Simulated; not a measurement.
Geometry relaxation of LiYP (part 1 of 3)

The run: geometry relaxation of LiYP (Pnma, 12 atoms in the cell). Method and program: DFT PBEsol, scalar-relativistic, plane waves, PAW, no spin polarisation.

The structure derives from a Materials Project entry. It belongs to a series of runs on one base structure; here: Eu -> Y on all its sites, cell and atoms relaxed.

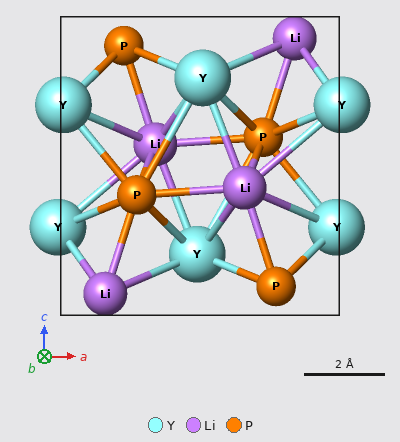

The starting structure (ball-and-stick view of the cell of the calculation, along the b axis). An atom can appear more than once, as a periodic image.

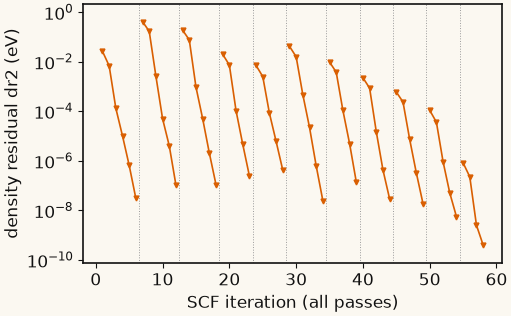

Convergence of the self-consistent field: density residual dr2 against the SCF iteration. The dotted lines part the SCF passes of the relaxation: geometry steps, rejected trials and re-solves on a re-selected basis. The 11 passes take 4 to 6 iterations each, 58 in all.

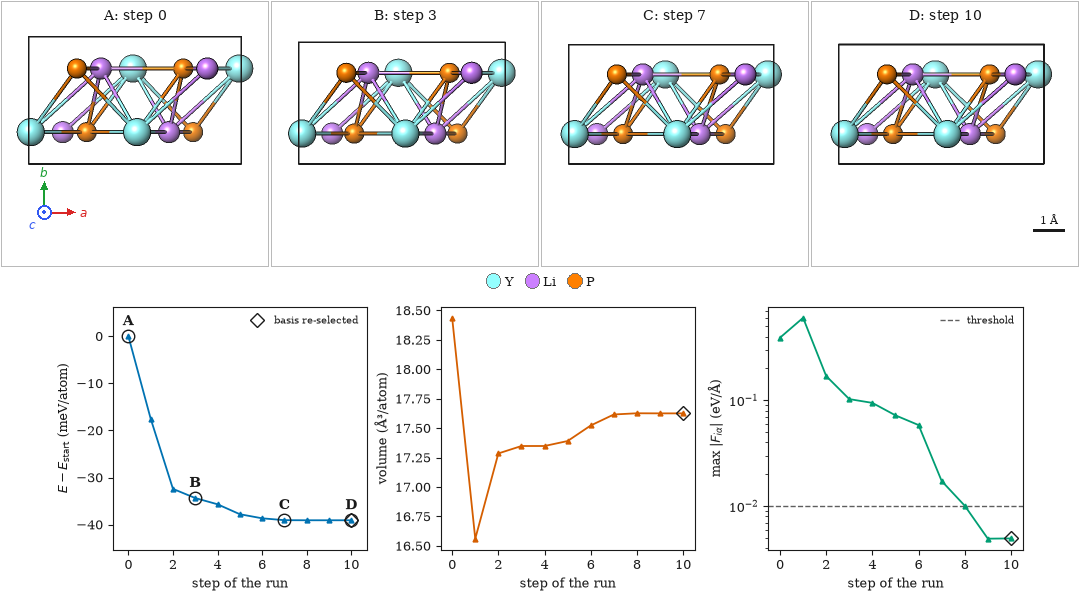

Frames of the relaxation (ball-and-stick view of the cell of the calculation, along the c axis) above the curves, on which the letters mark them (the first geometry is step 0 here and step 1 in the log).

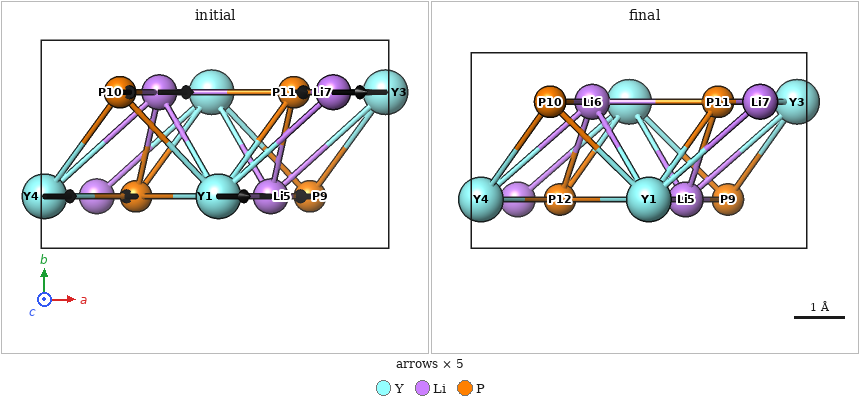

Before (left) and after (right) the relaxation, at one scale (ball-and-stick view of the cell of the calculation, along the c axis). The black arrows give the displacements (without the part carried along by the change of the cell), magnified 5 times. The largest moves relative to the cell, 0.21 Å, are those of Y1, Y2, Y3 and Y4. Largest moves by element: Y 0.21 Å, Li 0.19 Å, P 0.15 Å. The volume changes by −4.4 %, with a 7.013 → 6.771 Å (−3.4 %), b 4.197 → 3.941 Å (−6.1 %), c 7.518 → 7.926 Å (+5.4 %). Among the contacts that change: Y1–P12 3.382 → 3.852 Å, Y1–P10 3.000 → 2.855 Å, Li5–P12 2.720 → 2.575 Å, Li5–P9 2.609 → 2.749 Å. The space group stays Pnma (No. 62). Over 9 geometry steps the energy falls by 39.1 meV per atom. Largest force component: 0.39 eV/Å at the start, 0.005 eV/Å at the end. The pressure goes from −5.32 to −0.01 GPa. A last SCF at the same geometry on a re-selected plane-wave basis shifts the energy by +0.0 meV per atom. (Atoms are counted from 1 in the order of the input.)

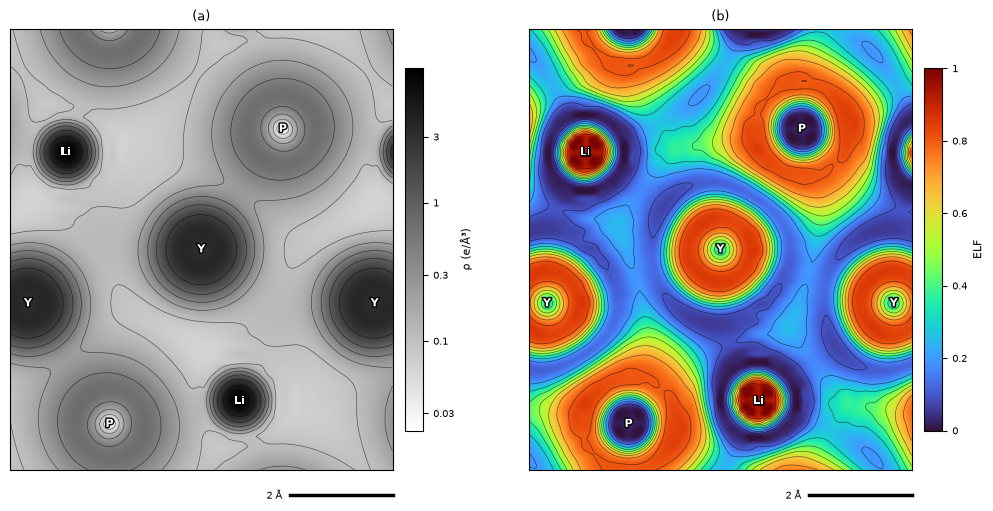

(a) valence electron density; (b) ELF on the (010) plane of the conventional cell. Y–P (2.84 Å): ρ at the midpoint is about 0.25 e/Å³; the ELF is about 0.30 at the midpoint; a polar contact without a shared pair, in a metal. Li–P (2.58 Å): ρ at the midpoint is about 0.25 e/Å³; the ELF is about 0.75 at the midpoint (a polar contact without a shared pair, in a metal). Away from the nuclei the density in this plane falls to 0.06 e/Å³ at its lowest. The strong features right at Y and Li lie inside the PAW spheres (semicore, d or f shells) and say nothing about bonding. Core electrons are frozen (PAW), so the fields are smoothed inside the atomic spheres.

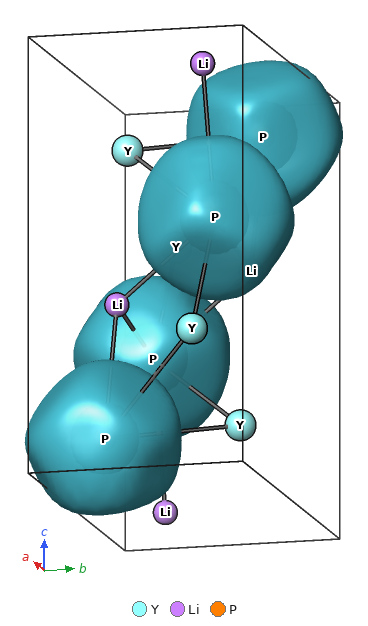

Isosurface of the ELF at 0.65 (cyan), seen at an oblique angle. Core shells and regions of very low density are left out. Sticks mark near contacts. The outline is the cell set on symmetry axes. Values along the shortest contacts: Li–P (2.48 Å): the ELF is about 0.75 at the midpoint. Y–P (2.84 Å): the ELF is about 0.30 at the midpoint (a polar contact without a shared pair, in a metal).

The input that produced these results follows, with the program's output.

Input:
```yaml
crystal:
  lattice:
    - [7.0131269118, 0.0, 0.0]
    - [0.0, 4.1965419709, 0.0]
    - [0.0, 0.0, 7.5175021649]
  atoms:
    - { symbol: "Y", position: [0.5098623777, 0.25, 0.7951333885] }
    - { symbol: "Y", position: [0.4901376223, 0.75, 0.2048666115] }
    - { symbol: "Y", position: [0.9901376223, 0.75, 0.2951333885] }
    - { symbol: "Y", position: [0.0098623777, 0.25, 0.7048666115] }
    - { symbol: Li, position: [0.6601090802, 0.25, 0.4274188221] }
    - { symbol: Li, position: [0.3398909198, 0.75, 0.5725811779] }
    - { symbol: Li, position: [0.8398909198, 0.75, 0.9274188221] }
    - { symbol: Li, position: [0.1601090802, 0.25, 0.0725811779] }
    - { symbol: P, position: [0.7731026448, 0.25, 0.0967358368] }
    - { symbol: P, position: [0.2268973552, 0.75, 0.9032641632] }
    - { symbol: P, position: [0.7268973552, 0.75, 0.5967358368] }
    - { symbol: P, position: [0.2731026448, 0.25, 0.4032641632] }
basis:
  ecutwfc: 420
kpoints:
  mp_grid: { grid: [6, 8, 4] }
hamiltonian:
  xc: pbesol
scf:
  occupations: { method: gaussian, width: 0.05 }
output:
  forces: true
  stress: true
  eigenvalues: true
  write_density: true
  write_potential: true
  elf: true
  volumetric_format: npy
relax:
  adjacent_minimum: "off"
  f_tol: 0.01
  max_steps: 50
  cell: { stress_tol: 0.1 }
```

Launch command:
```bash
dft run input.yaml --threads 8 --pin off --max-ram 14336MiB --backend cpu --events-out ev --progress --plain --runs-dir out
```

Log:
```
Engine: dft, aarch64-unknown-linux-gnu
Pseudopotentials: kind: paw
Pseudopotential: Y, paw, valence charge 11, recommended cutoff 420 eV (normal), Y.paw
Pseudopotential: Li, paw, valence charge 3, recommended cutoff 420 eV (normal), Li.paw
Pseudopotential: P, paw, valence charge 5, recommended cutoff 420 eV (normal), P.paw
Functional definition: PBEsol
  exchange = pbesol_x
  correlation = pbesol_c
Crystal: 12 atoms, lattice volume = 221.247 Å³
Basis set: ecut = 420 eV, 4321 PW (Γ), exchange–correlation on 96×60×108 points (8 copies of the dense FFT grid, shifted against one another)
Bands: 50, of which v1, the nominal top of the filled ones, is band 38 counted from 1 (37 counted from 0)
Symmetry: 8 space group operations
Space group: Pnma (ITA 62), of the structure as read, at distance tolerance 6.0e-5 Å
k-points: 60 of 192
Non-local potential: Y, projectors of the file, l = 0: 3, l = 1: 2, l = 2: 2, l = 3: 1
Non-local potential: Li, projectors of the file, l = 0: 3, l = 1: 2, l = 2: 1
Non-local potential: P, projectors of the file, l = 0: 2, l = 1: 2, l = 2: 2
PAW form: soft (Blöchl's): semilocal exchange-correlation on the pseudo side does not see the compensation charge
PAW frozen core: Y, regenerated for the run's functional, and the local potential with it (the file was generated under x = pbe(κ = 0.804, μ = 0.2195149727645171), c = pbe(β = 0.06672455060314922))
PAW frozen core: P, regenerated for the run's functional, and the local potential with it (the file was generated under x = pbe(κ = 0.804, μ = 0.2195149727645171), c = pbe(β = 0.06672455060314922))
PAW one-centre angular grid: Y, 590 points (default); XC on 64 Gauss nodes
PAW one-centre angular grid: Li, 110 points (default); XC on 64 Gauss nodes
PAW one-centre angular grid: P, 110 points (default); XC on 64 Gauss nodes
Initial density: superposition of atomic densities (neutral atoms: chi_scale 0, normalization atom), corrected by the library's trained network
Initial wavefunctions: pseudopotential atomic-orbital guess
Functional: x = pbesol(κ = 0.804, μ = 0.12345679012345678), c = pbesol(β = 0.046)
SCF iter   1: F=—  HF=-18964.985483 eV  |F-HF|=—  |Δ(HF+E_count)|=         —  Δρ=3.08e-3  dr2=2.61e-2  ethr=1.77e-3  ⟨swp⟩=9.0  Hψ=14845  notcnv=0  defer=29
preconditioner: auto → Kerker (q_TF=auto, 2.283 Å⁻¹)  [metal: Δε(μ)=0.015 eV  Ē_g=6.302 eV  σ=0.050 eV  W_gap=0.17  n_scr=42 (ndim 8)  ℏωp=15.0 eV  f_vac=0.000  D(μ)=8.59/eV (n_scr^D=68)]
SCF iter   2: F=—  HF=-18964.978518 eV  |F-HF|=—  |Δ(HF+E_count)|=   6.96e-3  Δρ=1.65e-3  dr2=6.78e-3  ethr=3.44e-5  ⟨swp⟩=2.1  Hψ=4416  notcnv=0  defer=213
SCF iter   3: F=—  HF=-18964.977022 eV  |F-HF|=—  |Δ(HF+E_count)|=   1.50e-3  Δρ=2.68e-4  dr2=1.31e-4  ethr=8.92e-6  ⟨swp⟩=2.0  Hψ=3967  notcnv=0  defer=213
SCF iter   4: F=—  HF=-18964.977033 eV  |F-HF|=—  |Δ(HF+E_count)|=   1.10e-5  Δρ=6.13e-5  dr2=1.00e-5  ethr=1.72e-7  ⟨swp⟩=2.5  Hψ=3988  notcnv=0  defer=213
SCF iter   5: F=—  HF=-18964.977208 eV  |F-HF|=—  |Δ(HF+E_count)|=   1.75e-4  Δρ=1.29e-5  dr2=6.48e-7  ethr=1.32e-8  ⟨swp⟩=2.0  Hψ=3712  notcnv=0  defer=213
SCF iter   6: F=-18964.977208 eV  HF=-18964.977208 eV  |F-HF|=1.66e-8  |Δ(HF+E_count)|=   8.14e-8  Δρ=2.65e-6  dr2=3.00e-8  ethr=1.32e-10  ⟨swp⟩=17.2  Hψ=21631  notcnv=0
SCF 1 converged in 6 iterations: F = -18964.977208 eV  dr2 = 3.00e-8
  greatest PAW one-centre occupation: 1.000 electrons in one spin orbital (limit 2), on the Li atom at site 7 (counted from 0), in its partial waves of l = 0
relax step   1: F+E_penalty+E_count = -18964.97720789 eV  Δ(F+E_penalty+E_count) = +0.000e0 eV  max|allowed force component| = 3.899e-1 eV/Å  Δτ_max = 0.0000 Å  P = -5.318 GPa  Ω = 221.247 Å³  (6 SCF iters, dr2 threshold 1.00e-7 eV, accepted)
Crystal: 12 atoms, lattice volume = 198.733 Å³
Basis set: ecut = 420 eV, 3859 PW (Γ), exchange–correlation on 96×60×108 points (8 copies of the dense FFT grid, shifted against one another)
Initial density: handed on by an earlier stage of this run
Initial wavefunctions: those handed on with the density
iter 1 solved again at ethr=5.42e-4 eV; its pass at ethr=3.10e-3 eV (dr2=4.12e-1 eV) is discarded
SCF iter   1: F=—  HF=-18965.307907 eV  |F-HF|=—  |Δ(HF+E_count)|=         —  Δρ=7.51e-3  dr2=4.12e-1  ethr=5.42e-4  ⟨swp⟩=2.4  Hψ=17427  notcnv=0
preconditioner: auto → Kerker (q_TF=auto, 2.324 Å⁻¹)  [metal: Δε(μ)=0.020 eV  Ē_g=6.670 eV  σ=0.050 eV  W_gap=0.21  n_scr=42 (ndim 8)  ℏωp=15.8 eV  f_vac=0.000  D(μ)=5.40/eV (n_scr^D=38)]
SCF iter   2: F=—  HF=-18965.236666 eV  |F-HF|=—  |Δ(HF+E_count)|=   7.12e-2  Δρ=4.55e-3  dr2=1.68e-1  ethr=5.42e-4  ⟨swp⟩=1.7  Hψ=3182  notcnv=0
SCF iter   3: F=—  HF=-18965.187872 eV  |F-HF|=—  |Δ(HF+E_count)|=   4.88e-2  Δρ=8.31e-4  dr2=2.59e-3  ethr=2.21e-4  ⟨swp⟩=3.1  Hψ=5073  notcnv=0
SCF iter   4: F=—  HF=-18965.187068 eV  |F-HF|=—  |Δ(HF+E_count)|=   8.04e-4  Δρ=1.41e-4  dr2=4.95e-5  ethr=3.41e-6  ⟨swp⟩=2.0  Hψ=4079  notcnv=0
SCF iter   5: F=—  HF=-18965.187230 eV  |F-HF|=—  |Δ(HF+E_count)|=   1.63e-4  Δρ=4.10e-5  dr2=4.01e-6  ethr=6.51e-8  ⟨swp⟩=2.4  Hψ=4486  notcnv=0
SCF iter   6: F=-18965.187230 eV  HF=-18965.187230 eV  |F-HF|=2.99e-8  |Δ(HF+E_count)|=   2.19e-7  Δρ=6.72e-6  dr2=1.04e-7  ethr=1.58e-9  ⟨swp⟩=13.6  Hψ=22041  notcnv=0
SCF 2 converged in 6 iterations: F = -18965.187230 eV  dr2 = 1.04e-7
relax step   2: F+E_penalty+E_count = -18965.18722989 eV  Δ(F+E_penalty+E_count) = -2.100e-1 eV  max|allowed force component| = 6.008e-1 eV/Å  Δτ_max = 0.1013 Å  P = +4.085 GPa  Ω = 198.733 Å³  energy of the carried Pulay correction = +1.736e-3 eV  (6 SCF iters, dr2 threshold 1.20e-6 eV, accepted)
Crystal: 12 atoms, lattice volume = 207.422 Å³
Basis set: ecut = 420 eV, 4063 PW (Γ), exchange–correlation on 96×60×108 points (8 copies of the dense FFT grid, shifted against one another)
iter 1 solved again at ethr=2.46e-4 eV; its pass at ethr=3.10e-3 eV (dr2=1.87e-1 eV) is discarded
SCF iter   1: F=—  HF=-18965.420218 eV  |F-HF|=—  |Δ(HF+E_count)|=         —  Δρ=4.98e-3  dr2=1.87e-1  ethr=2.46e-4  ⟨swp⟩=2.8  Hψ=15539  notcnv=0
preconditioner: auto → Kerker (q_TF=auto, 2.308 Å⁻¹)  [metal: Δε(μ)=0.012 eV  Ē_g=6.548 eV  σ=0.050 eV  W_gap=0.14  n_scr=42 (ndim 8)  ℏωp=15.5 eV  f_vac=0.000  D(μ)=5.98/eV (n_scr^D=42)]
SCF iter   2: F=—  HF=-18965.387432 eV  |F-HF|=—  |Δ(HF+E_count)|=   3.28e-2  Δρ=2.96e-3  dr2=7.54e-2  ethr=2.46e-4  ⟨swp⟩=1.8  Hψ=3170  notcnv=0
SCF iter   3: F=—  HF=-18965.366217 eV  |F-HF|=—  |Δ(HF+E_count)|=   2.12e-2  Δρ=5.18e-4  dr2=9.36e-4  ethr=9.92e-5  ⟨swp⟩=2.3  Hψ=4608  notcnv=0
SCF iter   4: F=—  HF=-18965.366125 eV  |F-HF|=—  |Δ(HF+E_count)|=   9.25e-5  Δρ=9.22e-5  dr2=5.00e-5  ethr=1.23e-6  ⟨swp⟩=2.0  Hψ=4102  notcnv=0
SCF iter   5: F=—  HF=-18965.366116 eV  |F-HF|=—  |Δ(HF+E_count)|=   9.09e-6  Δρ=2.73e-5  dr2=2.04e-6  ethr=6.58e-8  ⟨swp⟩=2.0  Hψ=3862  notcnv=0
SCF iter   6: F=-18965.366115 eV  HF=-18965.366115 eV  |F-HF|=5.36e-8  |Δ(HF+E_count)|=   1.83e-7  Δρ=5.60e-6  dr2=1.08e-7  ethr=1.58e-9  ⟨swp⟩=13.4  Hψ=22014  notcnv=0
SCF 3 converged in 6 iterations: F = -18965.366115 eV  dr2 = 1.08e-7
relax step   3: F+E_penalty+E_count = -18965.36611538 eV  Δ(F+E_penalty+E_count) = -1.789e-1 eV  max|allowed force component| = 1.694e-1 eV/Å  Δτ_max = 0.0648 Å  P = -0.209 GPa  Ω = 207.422 Å³  energy of the carried Pulay correction = +1.045e-3 eV  (6 SCF iters, dr2 threshold 1.20e-6 eV, accepted)
Crystal: 12 atoms, lattice volume = 208.179 Å³
Basis set: ecut = 420 eV, 4087 PW (Γ), exchange–correlation on 96×60×108 points (8 copies of the dense FFT grid, shifted against one another)
iter 1 solved again at ethr=2.63e-5 eV; its pass at ethr=3.10e-3 eV (dr2=2.00e-2 eV) is discarded
```

Timing: the PBEsol cell relaxation behind this (12 atoms in its input) needed 60 s on 8 threads of Arm Neoverse V2, with a peak memory of 1.2 GiB. The host was shared, and the program was a development build.
